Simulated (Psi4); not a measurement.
# HF/3-21G run of C4H6 (Bicyclo[1.1.0]butane)

What is the vertical ionisation energy of C4H6 (Bicyclo[1.1.0]butane) at HF/3-21G? 

The results are computed with Psi4 1.11.

4 further runs of the same task are left out: 1 that didn't finish, 3 set aside as unsound or not needed.

**Experimental background.**

NIST CCCBDB quotes, for the gas: dipole moment 0.68 D.

The results are compared with them further down.

## Step 1: The structure to begin with

C4H6 has 10 atoms, charge 0, and is taken as a singlet. As SMILES, `C1C2CC12`. The coordinates come from a PBE0-D4/def2-TZVP relaxation.

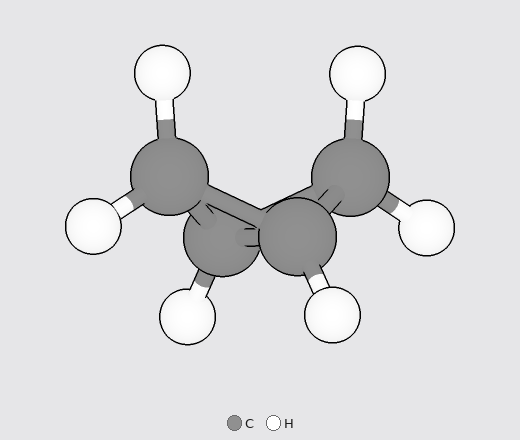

The structure, seen from a chosen angle (carbon grey, hydrogen white).

## Step 2: A single-point energy at HF/3-21G

The input, input.inp:

```
memory 1.6 GB

molecule geom {
  0 1
  C     -0.94554336     1.75033993    -0.95669275
  C     -0.90721972    -1.04609569    -0.64211004
  C      0.44280063    -1.16091545     1.82460616
  C      1.44051933     0.42093649    -0.27845114
  H     -1.09819544     2.46921064    -2.87295063
  H     -1.88794978     2.90556730     0.46700802
  H     -1.32430117    -2.52338909    -1.98024401
  H     -0.39062529    -0.23417486     3.46660809
  H      1.45881188    -2.89273606     2.24962447
  H      3.21170293     0.31123789    -1.27739817
  units au
  symmetry c1
}

set {
  basis 3-21G
  reference rhf
  puream true
  e_convergence 1e-09
  d_convergence 1e-08
  scf_type pk
}

e_tot, wfn = energy("hf", return_wfn=True)
oeprop(wfn, "QUADRUPOLE", "WIBERG_LOWDIN_INDICES", "DIPOLE")
```

Command:

```sh
$ psi4 input.inp input.out -n 1
```

input.out (excerpt; [...] marks lines left out):

```text
[...]
  Running in c1 symmetry.
[...]
  Nuclear repulsion =  116.967317420389804
[...]
  Multiplicity = 1
[...]
  Nalpha       = 15
  Nbeta        = 15
[...]
    Number of basis functions: 48
[...]
   @RHF iter   1:  -153.94857247186340   -2.48635e-02   4.81956e-03 ADIIS/DIIS
[...]
   @RHF iter  10:  -153.98379789759016   -7.10543e-13   1.55895e-09 DIIS
[...]
    Orbital Energies [Eh]
    ---------------------
    Doubly Occupied:
       1A    -11.184917     2A    -11.184630     3A    -11.184417
       4A    -11.184226     5A     -1.244584     6A     -0.936565
       7A     -0.787830     8A     -0.784791     9A     -0.701490
      10A     -0.591208    11A     -0.582589    12A     -0.513624
      13A     -0.463834    14A     -0.440077    15A     -0.355629
[...]
  @RHF Final Energy:  -153.98379789759016
   => Energetics <=
    Nuclear Repulsion Energy =            116.9673174203898043
    One-Electron Energy =                -437.6214056704338873
    Two-Electron Energy =                 166.6702903524539181
    Total Energy =                       -153.9837978975901649
[...]
 Multipole Moments:
 ------------------------------------------------------------------------------------
     Multipole            Electronic (a.u.)      Nuclear  (a.u.)        Total (a.u.)
 ------------------------------------------------------------------------------------
 L = 1.  Multiply by 2.5417464519 to convert [e a0] to [Debye]
 Dipole X            :          0.1854077           -0.0336571            0.1517505
 Dipole Y            :         -0.2173273            0.0393520           -0.1779753
 Dipole Z            :         -0.3200289            0.0579894           -0.2620396
 Magnitude           :                                                    0.3512380
 L = 2.  Multiply by 1.3450342976 to convert [e a0^2] to [Debye ang]
 Quadrupole XX       :        -62.7722353           43.0487860          -19.7234493
 Quadrupole XY       :         10.6163760          -11.6655511           -1.0491751
[...]
```

Wall time 4.2 s (1 thread of Intel Xeon Platinum 8259CL at 2.50GHz (Skylake/Cascade Lake), shared host); peak memory 0.19 GiB.

## Step 3: The doublet cation: energy and gradient at UHF/3-21G

The input, c4h6.in:

```
memory 1600 mb

molecule mol {
  1 2
  C     -0.94554336     1.75033993    -0.95669275
  C     -0.90721972    -1.04609569    -0.64211004
  C      0.44280063    -1.16091545     1.82460616
  C      1.44051933     0.42093649    -0.27845114
  H     -1.09819544     2.46921064    -2.87295063
  H     -1.88794978     2.90556730     0.46700802
  H     -1.32430117    -2.52338909    -1.98024401
  H     -0.39062529    -0.23417486     3.46660809
  H      1.45881188    -2.89273606     2.24962447
  H      3.21170293     0.31123789    -1.27739817
  units bohr
  symmetry c1
  no_reorient
  no_com
}

set globals {
  basis 3-21G
  reference uhf
  puream true
  e_convergence 1e-09
  d_convergence 1e-08
  scf_type pk
  maxiter 100
}

e_tot, wfn = gradient("hf", return_wfn=True)
oeprop(wfn, "MULLIKEN_CHARGES", "MAYER_INDICES", "DIPOLE", title="HF")
print_variables()
```

Command:

```sh
$ psi4 c4h6.in c4h6.out -n 1
```

c4h6.out (excerpt; [...] marks lines left out):

```text
[...]
  Running in c1 symmetry.
[...]
  Nuclear repulsion =  116.967317420389790
[...]
  Multiplicity = 2
[...]
  Nalpha       = 15
  Nbeta        = 14
[...]
    Number of basis functions: 48
[...]
   @UHF iter   1:  -153.61913257470977    3.04576e-01   5.16000e-03 ADIIS/DIIS
[...]
   @UHF iter  14:  -153.67668489005493   -1.87583e-12   7.59887e-09 DIIS
[...]
   @S^2 Observed:                7.899432888E-01
[...]
  @UHF Final Energy:  -153.67668489005493
   => Energetics <=
    Nuclear Repulsion Energy =            116.9673174203897901
    One-Electron Energy =                -429.4137668147312183
    Two-Electron Energy =                 158.7697645042864849
    Total Energy =                       -153.6766848900549292
  UHF NO Occupations:
  HONO-2 :   13  A 1.9980236
  HONO-1 :   14  A 1.9860598
[...]
  -Total Gradient:
     Atom            X                  Y                   Z
    ------   -----------------  -----------------  -----------------
       1       -0.004803264599    -0.001655390369     0.037895325899
       2        0.121152910713     0.055907920424    -0.001950667751
       3       -0.020652991956     0.031587669013     0.006134769174
       4       -0.099158832614    -0.081744289848    -0.036063414645
       5       -0.000133034917     0.002582228849    -0.009657311790
       6       -0.006623404780     0.011134158578    -0.002190581385
       7       -0.003941923455    -0.006392408790    -0.004724284900
       8        0.000679255645    -0.004178080071     0.012439506125
       9        0.005156156720    -0.008513097612     0.000941632126
      10        0.008325129244     0.001271289826    -0.002824972852
[...]
 Multipole Moments:
 ------------------------------------------------------------------------------------
     Multipole            Electronic (a.u.)      Nuclear  (a.u.)        Total (a.u.)
 ------------------------------------------------------------------------------------
 L = 1.  Multiply by 2.5417464519 to convert [e a0] to [Debye]
 Dipole X            :         -0.0160644            0.1527844            0.1367200
 Dipole Y            :          0.0183766           -0.1786925           -0.1603159
 Dipole Z            :          0.0271905           -0.2632388           -0.2360484
 Magnitude           :                                                    0.3164054
[...]
```

It took 4.5 s on 1 thread of Intel Xeon Platinum 8259CL at 2.50GHz (Skylake/Cascade Lake), shared host; peak memory 0.19 GiB.

## Step 4: Outcome

At HF/3-21G:

```
                                          quantity          value
                        singlet C4H6: total energy  -153.98380 Eh
                       singlet C4H6: dipole moment         0.89 D
                         singlet C4H6: HOMO energy       -9.68 eV
                         singlet C4H6: LUMO energy        7.38 eV
                       singlet C4H6: HOMO–LUMO gap       17.06 eV
                      doublet cation: total energy  -153.67668 Eh
doublet cation: HOMO energy (highest over α and β)      -18.56 eV
 doublet cation: LUMO energy (lowest over α and β)       -7.07 eV
                              doublet cation: ⟨S²⟩          0.790
          doublet cation: largest force on an atom     6.863 eV/Å
vertical ionisation energy (to the doublet cation)       8.357 eV
```

In words: Removing an electron at fixed nuclei costs 8.36 eV (806 kJ/mol). The negative HOMO energy of the first species, 9.68 eV, lies 1.32 eV above that difference. At HF/3-21G: The measured dipole moment is 0.68 D (NIST CCCBDB); the computed value is 0.21 D (31 %) too high. Mulliken charges (doublet cation) run from -0.36 on C1 to +0.37 on H6; they depend strongly on the basis.
